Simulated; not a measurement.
## Geometry relaxation, with input and output: Sn$_{4}$O$_{11}$ (part 5 of 6)

The same run, continued: Sn$_{4}$O$_{11}$ (slab, 30 atoms in the cell); DFT PBE+D3(BJ), scalar-relativistic, plane waves, PAW, no spin polarisation; cutoff 420 eV, 3×2×1 k-mesh, Gaussian smearing of 0.05 eV. The structure derives from an entry of the Crystallography Open Database. The input holds or restrains some coordinates. It belongs to a series of runs on one base structure; here: 2 O3 a cell, donor, over a top O site.

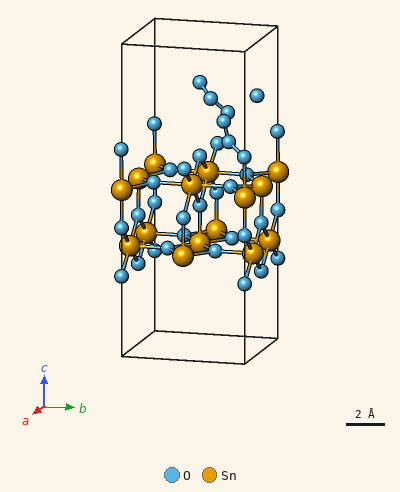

The geometry at step 21 of the log (ball-and-stick view of the cell of the calculation, with the vacuum cut short, seen slightly off an axis).

### Trajectory as extended XYZ, continued
```
30
Lattice="6.4601 0.0000 0.0000 0.0000 6.7789 0.0000 0.0000 0.0000 26.2225" Properties=species:S:1:pos:R:3:forces:R:3 step=15 energy=-60656.94634
O     0.0000    0.0000    8.0000    0.0002   0.0035   0.9794
O     3.2300    0.0000    8.0000   -0.0003   0.0045   1.0270
Sn    0.0000    3.3894    9.3137    0.0033   0.0210   2.5030
Sn    3.2300    3.3894    9.3137   -0.0025   0.0230   2.4226
Sn    1.6150    0.0000    9.3137   -0.0946  -0.0065  -2.6952
Sn    4.8451    0.0000    9.3137    0.0948  -0.0065  -2.7066
O     1.6150    2.0758    9.3137    0.0068   1.1563  -0.7962
O     4.8451    2.0758    9.3137   -0.0051   1.1535  -0.7963
O     1.6150    4.7031    9.3137   -0.0041  -1.1531  -0.8209
O     4.8451    4.7031    9.3137    0.0059  -1.1500  -0.8203
O     0.0000    0.0000   10.6273   -0.0279  -0.0156   1.2645
O     3.2300    0.0000   10.6273    0.0336  -0.0404   0.4890
O     0.0001    3.3991   11.3728   -0.0014  -0.0010  -0.0067
O     3.2321    3.4104   11.3646   -0.0013  -0.0024   0.0083
Sn    0.0006    0.0132   12.6897   -0.0051   0.0063  -0.0068
Sn    3.2305   -0.0017   12.6164    0.0047  -0.0088   0.0141
Sn    1.6232    3.3895   12.8432   -0.0171   0.0032   0.0047
Sn    4.8400    3.3912   12.8351    0.0194   0.0050   0.0093
O     1.6301    5.5091   12.8456    0.0016  -0.0025   0.0040
O     4.8345    5.5145   12.8780   -0.0074   0.0034  -0.0057
O     1.6390    1.2784   12.7978   -0.0062   0.0036   0.0008
O     4.8220    1.2761   12.8247    0.0003   0.0031  -0.0093
O    -0.0011    3.3799   14.0388    0.0003   0.0051  -0.0150
O     3.2342    3.3812   14.0391   -0.0030  -0.0107  -0.0017
O     3.0082    3.2813   18.6909    0.0346   0.0261  -0.0501
O     3.7875    3.9281   17.9167   -0.1180   0.0276  -0.2442
O     3.3277    4.3060   16.7813    0.0571  -0.0203   0.2456
O     5.9573    6.3004   16.9083   -0.0021  -0.0080  -0.0573
O     5.7646    6.3001   15.6822    0.0795   0.0118   0.0082
O     6.7090    6.9667   14.9564   -0.0461  -0.0313   0.0517
30
Lattice="6.4601 0.0000 0.0000 0.0000 6.7789 0.0000 0.0000 0.0000 26.2225" Properties=species:S:1:pos:R:3:forces:R:3 step=17 energy=-60656.97596
O     0.0000    0.0000    8.0000    0.0004   0.0035   0.9797
O     3.2300    0.0000    8.0000    0.0000   0.0034   1.0324
Sn    0.0000    3.3894    9.3137    0.0006   0.0205   2.4968
Sn    3.2300    3.3894    9.3137   -0.0019   0.0236   2.4281
Sn    1.6150    0.0000    9.3137   -0.0902  -0.0067  -2.7000
Sn    4.8451    0.0000    9.3137    0.0911  -0.0065  -2.7101
O     1.6150    2.0758    9.3137    0.0060   1.1580  -0.7936
O     4.8451    2.0758    9.3137   -0.0076   1.1548  -0.7949
O     1.6150    4.7031    9.3137   -0.0052  -1.1546  -0.8194
O     4.8451    4.7031    9.3137    0.0035  -1.1507  -0.8194
O     0.0000    0.0000   10.6273   -0.0296  -0.0158   1.2632
O     3.2300    0.0000   10.6273    0.0258  -0.0345   0.5019
O    -0.0021    3.4001   11.3725    0.0072  -0.0005   0.0045
O     3.2304    3.4108   11.3655    0.0013  -0.0024   0.0067
Sn   -0.0013    0.0136   12.6892    0.0039  -0.0058   0.0083
Sn    3.2286    0.0012   12.6172    0.0014  -0.0016   0.0045
Sn    1.6204    3.3916   12.8429    0.0048   0.0098  -0.0033
Sn    4.8381    3.3935   12.8363   -0.0046   0.0065   0.0011
O     1.6296    5.5106   12.8455    0.0074  -0.0037  -0.0013
O     4.8313    5.5164   12.8761   -0.0123  -0.0001  -0.0058
O     1.6355    1.2803   12.7991   -0.0114   0.0055   0.0042
O     4.8216    1.2782   12.8231    0.0065   0.0059  -0.0034
O    -0.0031    3.3880   14.0385   -0.0056   0.0139   0.0042
O     3.2310    3.3757   14.0399    0.0005  -0.0001   0.0143
O     3.0217    3.2870   18.5280    0.1149   0.0401  -0.0643
O     3.7807    3.9588   17.7553   -0.3840   0.1382  -0.3804
O     3.2375    4.5264   16.7336    0.2290  -0.1492   0.3576
O     6.0092    6.1870   16.8944    0.0166  -0.0272  -0.0562
O     5.8280    6.1784   15.6682    0.0821   0.0155   0.0136
O     6.6967    6.9592   14.9596   -0.0510  -0.0389   0.0264
30
Lattice="6.4601 0.0000 0.0000 0.0000 6.7789 0.0000 0.0000 0.0000 26.2225" Properties=species:S:1:pos:R:3:forces:R:3 step=18 energy=-60657.01318
O     0.0000    0.0000    8.0000    0.0002   0.0033   0.9838
O     3.2300    0.0000    8.0000    0.0006   0.0017   1.0316
Sn    0.0000    3.3894    9.3137    0.0028   0.0213   2.4989
Sn    3.2300    3.3894    9.3137   -0.0034   0.0252   2.4325
Sn    1.6150    0.0000    9.3137   -0.0932  -0.0079  -2.7031
Sn    4.8451    0.0000    9.3137    0.0944  -0.0072  -2.7119
O     1.6150    2.0758    9.3137    0.0049   1.1606  -0.7917
O     4.8451    2.0758    9.3137   -0.0055   1.1591  -0.7916
O     1.6150    4.7031    9.3137   -0.0045  -1.1564  -0.8197
O     4.8451    4.7031    9.3137    0.0037  -1.1534  -0.8177
O     0.0000    0.0000   10.6273   -0.0268  -0.0102   1.2684
O     3.2300    0.0000   10.6273    0.0198  -0.0203   0.5097
O    -0.0009    3.4032   11.3733   -0.0017  -0.0007   0.0171
O     3.2301    3.4103   11.3661    0.0041  -0.0001   0.0080
Sn   -0.0018    0.0161   12.6895    0.0119  -0.0227   0.0441
Sn    3.2278    0.0102   12.6174   -0.0045  -0.0037   0.0093
Sn    1.6208    3.3985   12.8445    0.0199   0.0145  -0.0296
Sn    4.8377    3.4003   12.8367   -0.0172   0.0129  -0.0242
O     1.6317    5.5165   12.8444    0.0174  -0.0144  -0.0186
O     4.8278    5.5223   12.8721   -0.0074   0.0030  -0.0001
O     1.6321    1.2868   12.8033   -0.0054   0.0217  -0.0017
O     4.8235    1.2848   12.8220    0.0178   0.0135   0.0100
O    -0.0039    3.4070   14.0397    0.0030   0.0149   0.0224
O     3.2314    3.3802   14.0418   -0.0118  -0.0038   0.0265
O     3.0208    3.2905   18.3688    0.0758   0.0797  -0.1528
O     3.7300    3.9944   17.5756   -0.2836   0.1216  -0.1997
O     3.1245    4.6678   16.6633    0.1715  -0.1676   0.2594
O     6.1145    6.0591   16.8804    0.0276  -0.0669  -0.0704
O     5.9328    6.0444   15.6567    0.1297   0.1262  -0.0574
O     6.6987    6.9501   14.9580   -0.1391  -0.1433   0.0676
30
Lattice="6.4601 0.0000 0.0000 0.0000 6.7789 0.0000 0.0000 0.0000 26.2225" Properties=species:S:1:pos:R:3:forces:R:3 step=19 energy=-60657.04764
O     0.0000    0.0000    8.0000    0.0007   0.0033   0.9904
O     3.2300    0.0000    8.0000   -0.0002   0.0009   1.0365
Sn    0.0000    3.3894    9.3137   -0.0008   0.0228   2.5035
Sn    3.2300    3.3894    9.3137    0.0011   0.0276   2.4202
Sn    1.6150    0.0000    9.3137   -0.0966  -0.0094  -2.7101
Sn    4.8451    0.0000    9.3137    0.0976  -0.0081  -2.7194
O     1.6150    2.0758    9.3137    0.0053   1.1655  -0.7855
O     4.8451    2.0758    9.3137   -0.0046   1.1621  -0.7890
O     1.6150    4.7031    9.3137   -0.0029  -1.1609  -0.8163
O     4.8451    4.7031    9.3137    0.0035  -1.1554  -0.8172
O     0.0000    0.0000   10.6273   -0.0267  -0.0066   1.2795
O     3.2300    0.0000   10.6273    0.0262  -0.0058   0.5209
O    -0.0015    3.4055   11.3744    0.0071   0.0016   0.0152
O     3.2320    3.4108   11.3661   -0.0077  -0.0032   0.0215
Sn    0.0002    0.0161   12.6902   -0.0174   0.0024   0.0134
Sn    3.2295    0.0189   12.6177    0.0179   0.0162   0.0062
Sn    1.6226    3.4042   12.8429    0.0140   0.0044  -0.0343
Sn    4.8370    3.4061   12.8380   -0.0117   0.0012  -0.0350
O     1.6372    5.5202   12.8366   -0.0080   0.0028   0.0026
O     4.8260    5.5273   12.8713   -0.0105  -0.0087  -0.0131
O     1.6306    1.2927   12.8039   -0.0074   0.0005   0.0122
O     4.8289    1.2903   12.8259   -0.0043   0.0189  -0.0021
O    -0.0023    3.4232   14.0400    0.0004   0.0240   0.0359
O     3.2306    3.3828   14.0444    0.0005   0.0021   0.0171
O     2.9810    3.2762   18.2118    0.0252   0.0962  -0.1472
O     3.6873    4.0506   17.4833   -0.1032   0.0128  -0.0618
O     3.0919    4.7642   16.6044    0.0262  -0.0815   0.1041
O     6.2101    5.8903   16.8382   -0.0242  -0.0014  -0.2563
O     5.9563    5.9697   15.6266    0.2009   0.0486   0.1043
O     6.6846    6.9266   14.9545   -0.1005  -0.1699   0.0990
30
Lattice="6.4601 0.0000 0.0000 0.0000 6.7789 0.0000 0.0000 0.0000 26.2225" Properties=species:S:1:pos:R:3:forces:R:3 step=21 energy=-60657.11011
O     0.0000    0.0000    8.0000    0.0008   0.0021   1.0143
O     3.2300    0.0000    8.0000   -0.0001  -0.0020   1.0602
Sn    0.0000    3.3894    9.3137    0.0017   0.0215   2.4786
Sn    3.2300    3.3894    9.3137    0.0025   0.0264   2.3783
Sn    1.6150    0.0000    9.3137   -0.0963  -0.0117  -2.7632
Sn    4.8451    0.0000    9.3137    0.0973  -0.0090  -2.7729
O     1.6150    2.0758    9.3137    0.0031   1.1798  -0.7686
O     4.8451    2.0758    9.3137    0.0032   1.1778  -0.7721
O     1.6150    4.7031    9.3137    0.0027  -1.1755  -0.7990
O     4.8451    4.7031    9.3137    0.0040  -1.1701  -0.7979
O     0.0000    0.0000   10.6273   -0.0251   0.0090   1.3101
O     3.2300    0.0000   10.6273    0.0290   0.0360   0.5606
O     0.0022    3.4085   11.3772   -0.0106   0.0000   0.0188
O     3.2350    3.4043   11.3671   -0.0141  -0.0073   0.0183
Sn    0.0011    0.0143   12.6898   -0.0265   0.0107   0.0266
Sn    3.2307    0.0383   12.6179    0.0190   0.0150   0.0049
Sn    1.6283    3.4146   12.8392    0.0124   0.0017  -0.0288
Sn    4.8385    3.4170   12.8352   -0.0022   0.0013  -0.0284
O     1.6463    5.5278   12.8206   -0.0083  -0.0081  -0.0084
O     4.8188    5.5356   12.8593    0.0044  -0.0161  -0.0201
O     1.6239    1.3025   12.8196    0.0112  -0.0083   0.0100
O     4.8381    1.3011   12.8388   -0.0139   0.0055  -0.0010
O     0.0024    3.4579   14.0420   -0.0141   0.0247   0.0313
O     3.2337    3.3913   14.0465   -0.0070  -0.0029  -0.0010
O     2.8663    3.2962   17.9635   -0.0113   0.0419  -0.0972
O     3.5928    4.0967   17.2897   -0.0521   0.0302  -0.0276
O     3.0199    4.8767   16.4549    0.0077  -0.0413   0.0112
O     6.3899    5.6099   16.7469   -0.2525  -0.0477  -0.4983
O     6.0326    5.7834   15.5655    0.5025   0.1049   0.4914
O     6.6959    6.8243   14.9462   -0.1675  -0.1870  -0.0324
30
Lattice="6.4601 0.0000 0.0000 0.0000 6.7789 0.0000 0.0000 0.0000 26.2225" Properties=species:S:1:pos:R:3:forces:R:3 step=22 energy=-60657.15627
O     0.0000    0.0000    8.0000    0.0010   0.0003   1.0413
O     3.2300    0.0000    8.0000   -0.0006  -0.0047   1.0843
Sn    0.0000    3.3894    9.3137    0.0007   0.0134   2.4409
Sn    3.2300    3.3894    9.3137    0.0031   0.0182   2.3319
Sn    1.6150    0.0000    9.3137   -0.0970  -0.0105  -2.8139
Sn    4.8451    0.0000    9.3137    0.0976  -0.0063  -2.8251
O     1.6150    2.0758    9.3137   -0.0001   1.1927  -0.7556
O     4.8451    2.0758    9.3137    0.0062   1.1910  -0.7602
O     1.6150    4.7031    9.3137    0.0044  -1.1899  -0.7785
O     4.8451    4.7031    9.3137    0.0017  -1.1839  -0.7769
O     0.0000    0.0000   10.6273   -0.0263   0.0149   1.3478
O     3.2300    0.0000   10.6273    0.0337   0.0584   0.5955
O     0.0020    3.4062   11.3788   -0.0109  -0.0040   0.0439
O     3.2349    3.3960   11.3676   -0.0098  -0.0088   0.0408
Sn    0.0012    0.0084   12.6903   -0.0095  -0.0108   0.0365
Sn    3.2312    0.0432   12.6180    0.0057  -0.0024  -0.0178
Sn    1.6296    3.4149   12.8363   -0.0041   0.0095  -0.0620
Sn    4.8378    3.4175   12.8332    0.0107   0.0104  -0.0672
O     1.6508    5.5262   12.8081    0.0044  -0.0144  -0.0136
O     4.8150    5.5342   12.8493   -0.0011  -0.0238  -0.0119
O     1.6206    1.3023   12.8296    0.0091  -0.0012   0.0195
O     4.8424    1.3016   12.8472   -0.0112   0.0079   0.0125
O     0.0032    3.4744   14.0429    0.0152  -0.0244   0.0155
O     3.2335    3.3896   14.0464    0.0010  -0.0006   0.0213
O     2.7819    3.3078   17.7881    0.0539   0.1532  -0.1646
O     3.5238    4.1559   17.1866   -0.1220  -0.0408   0.0133
O     2.9820    4.9352   16.3289    0.0133  -0.0813   0.0296
O     6.4669    5.4514   16.6906   -0.0130  -0.0844  -0.0599
O     6.1107    5.6404   15.5253    0.1016   0.1570   0.0342
O     6.6897    6.7600   14.9433   -0.0572  -0.1346  -0.0022
30
Lattice="6.4601 0.0000 0.0000 0.0000 6.7789 0.0000 0.0000 0.0000 26.2225" Properties=species:S:1:pos:R:3:forces:R:3 step=23 energy=-60657.18754
O     0.0000    0.0000    8.0000    0.0010  -0.0024   1.0596
O     3.2300    0.0000    8.0000   -0.0008  -0.0071   1.1033
Sn    0.0000    3.3894    9.3137    0.0009  -0.0031   2.4078
Sn    3.2300    3.3894    9.3137    0.0028   0.0005   2.2868
Sn    1.6150    0.0000    9.3137   -0.1010  -0.0053  -2.8492
Sn    4.8451    0.0000    9.3137    0.1014   0.0005  -2.8616
O     1.6150    2.0758    9.3137   -0.0014   1.2025  -0.7504
O     4.8451    2.0758    9.3137    0.0072   1.2013  -0.7556
O     1.6150    4.7031    9.3137    0.0078  -1.2033  -0.7561
O     4.8451    4.7031    9.3137   -0.0019  -1.1969  -0.7529
O     0.0000    0.0000   10.6273   -0.0263   0.0149   1.3829
O     3.2300    0.0000   10.6273    0.0374   0.0694   0.6046
O     0.0022    3.3969   11.3801   -0.0082  -0.0028   0.0106
O     3.2349    3.3823   11.3683   -0.0055  -0.0072   0.0226
Sn    0.0016   -0.0042   12.6919   -0.0039   0.0053   0.0354
Sn    3.2325    0.0380   12.6173   -0.0058  -0.0032  -0.0019
Sn    1.6312    3.4060   12.8305   -0.0322   0.0065  -0.0190
Sn    4.8386    3.4088   12.8278    0.0446   0.0052  -0.0243
O     1.6543    5.5156   12.7925   -0.0006  -0.0169  -0.0183
O     4.8130    5.5232   12.8367    0.0117  -0.0038  -0.0032
O     1.6196    1.2928   12.8435    0.0153  -0.0026   0.0036
O     4.8451    1.2934   12.8589   -0.0148  -0.0180   0.0050
O     0.0053    3.4692   14.0414   -0.0090  -0.0152  -0.0140
O     3.2346    3.3818   14.0435    0.0100  -0.0049   0.0199
O     2.6872    3.3325   17.6157    0.1097   0.1626  -0.1094
O     3.4494    4.2172   17.0955   -0.2426  -0.0652  -0.0613
O     2.9573    4.9700   16.1830    0.0712  -0.0636   0.0448
O     6.5463    5.3204   16.6409   -0.0979  -0.0072  -0.1176
O     6.1262    5.5748   15.5083    0.2203   0.0953   0.0919
O     6.7161    6.6989   14.9383   -0.0904  -0.1354   0.0141
30
Lattice="6.4601 0.0000 0.0000 0.0000 6.7789 0.0000 0.0000 0.0000 26.2225" Properties=species:S:1:pos:R:3:forces:R:3 step=25 energy=-60657.23873
O     0.0000    0.0000    8.0000    0.0009  -0.0077   1.0789
O     3.2300    0.0000    8.0000   -0.0022  -0.0114   1.1245
Sn    0.0000    3.3894    9.3137    0.0005  -0.0407   2.3398
Sn    3.2300    3.3894    9.3137    0.0053  -0.0400   2.2310
Sn    1.6150    0.0000    9.3137   -0.1084   0.0071  -2.8822
Sn    4.8451    0.0000    9.3137    0.1068   0.0178  -2.8986
O     1.6150    2.0758    9.3137    0.0005   1.2136  -0.7532
O     4.8451    2.0758    9.3137    0.0094   1.2122  -0.7619
O     1.6150    4.7031    9.3137    0.0160  -1.2235  -0.7199
O     4.8451    4.7031    9.3137   -0.0069  -1.2141  -0.7150
O     0.0000    0.0000   10.6273   -0.0251   0.0020   1.4397
O     3.2300    0.0000   10.6273    0.0609   0.0654   0.6101
O     0.0037    3.3742   11.3796   -0.0040  -0.0063  -0.0386
O     3.2378    3.3535   11.3694    0.0013   0.0037  -0.0138
Sn    0.0062   -0.0334   12.6958    0.0027   0.0142  -0.0176
Sn    3.2363    0.0104   12.6166    0.0063  -0.0140   0.0085
Sn    1.6343    3.3769   12.8202   -0.0577   0.0056   0.0397
Sn    4.8458    3.3800   12.8185    0.0659  -0.0019   0.0327
O     1.6593    5.4828   12.7607   -0.0054   0.0086  -0.0019
O     4.8178    5.4927   12.8226   -0.0002  -0.0026   0.0029
O     1.6251    1.2634   12.8601    0.0015  -0.0213  -0.0042
O     4.8483    1.2632   12.8783   -0.0066  -0.0141  -0.0086
O     0.0115    3.4323   14.0358   -0.0133   0.0033  -0.0372
O     3.2398    3.3497   14.0365   -0.0029  -0.0055   0.0152
O     2.4504    3.4762   17.3389    0.1384   0.1088   0.0004
O     3.2999    4.3156   16.8816   -0.3889   0.0225  -0.2184
O     2.9234    5.0493   15.8953    0.1809  -0.0554   0.1343
O     6.5864    5.2256   16.6151   -0.0362  -0.0891   0.1120
O     6.1503    5.5001   15.4967    0.0892   0.0459  -0.0271
O     6.7433    6.6192   14.9368   -0.0298   0.0170  -0.0730
30
Lattice="6.4601 0.0000 0.0000 0.0000 6.7789 0.0000 0.0000 0.0000 26.2225" Properties=species:S:1:pos:R:3:forces:R:3 step=26 energy=-60657.26275
O     0.0000    0.0000    8.0000    0.0011  -0.0094   1.0855
O     3.2300    0.0000    8.0000   -0.0029  -0.0128   1.1301
Sn    0.0000    3.3894    9.3137   -0.0006  -0.0526   2.3075
Sn    3.2300    3.3894    9.3137    0.0058  -0.0520   2.2301
Sn    1.6150    0.0000    9.3137   -0.1077   0.0107  -2.8899
Sn    4.8451    0.0000    9.3137    0.1056   0.0235  -2.9085
O     1.6150    2.0758    9.3137    0.0014   1.2157  -0.7556
O     4.8451    2.0758    9.3137    0.0077   1.2140  -0.7659
O     1.6150    4.7031    9.3137    0.0157  -1.2284  -0.7108
O     4.8451    4.7031    9.3137   -0.0077  -1.2177  -0.7055
O     0.0000    0.0000   10.6273   -0.0279  -0.0036   1.4511
O     3.2300    0.0000   10.6273    0.0692   0.0614   0.6162
O     0.0029    3.3659   11.3779    0.0031  -0.0054  -0.0147
O     3.2378    3.3466   11.3703    0.0064   0.0045  -0.0132
Sn    0.0071   -0.0418   12.6962    0.0156  -0.0006  -0.0064
Sn    3.2374   -0.0003   12.6167   -0.0042  -0.0209  -0.0020
Sn    1.6324    3.3675   12.8189   -0.0255   0.0041   0.0172
Sn    4.8485    3.3705   12.8173    0.0226  -0.0019   0.0177
O     1.6591    5.4727   12.7520    0.0035  -0.0018  -0.0099
O     4.8198    5.4825   12.8203   -0.0102  -0.0022   0.0011
O     1.6270    1.2529   12.8640   -0.0040   0.0013  -0.0028
O     4.8480    1.2530   12.8822    0.0010   0.0016  -0.0053
O     0.0118    3.4215   14.0348    0.0023  -0.0164  -0.0398
O     3.2400    3.3377   14.0353   -0.0054   0.0083   0.0275
O     2.3212    3.5852   17.2449    0.0136   0.0235   0.0369
O     3.2221    4.3789   16.8088   -0.1919   0.0545  -0.1312
O     2.9220    5.1047   15.7971    0.1173  -0.0005   0.0248
O     6.5992    5.2017   16.6224   -0.1282  -0.0179  -0.1925
O     6.1643    5.4741   15.4947    0.1776   0.0715   0.2422
O     6.7521    6.5985   14.9375   -0.0516  -0.0484  -0.0323
```

Time and hardware: the PBE+D3(BJ) relaxation behind this (30 atoms in its input) needed 18 min on 4 threads of Intel Xeon Platinum 8488C (Sapphire Rapids), with a peak memory of 2.9 GiB. The command was `dft run input.yaml --threads 4 --pin off --max-ram 10240MiB --backend cpu --events-out ev --progress --plain --runs-dir out`. The host was shared, and the program was a development build.
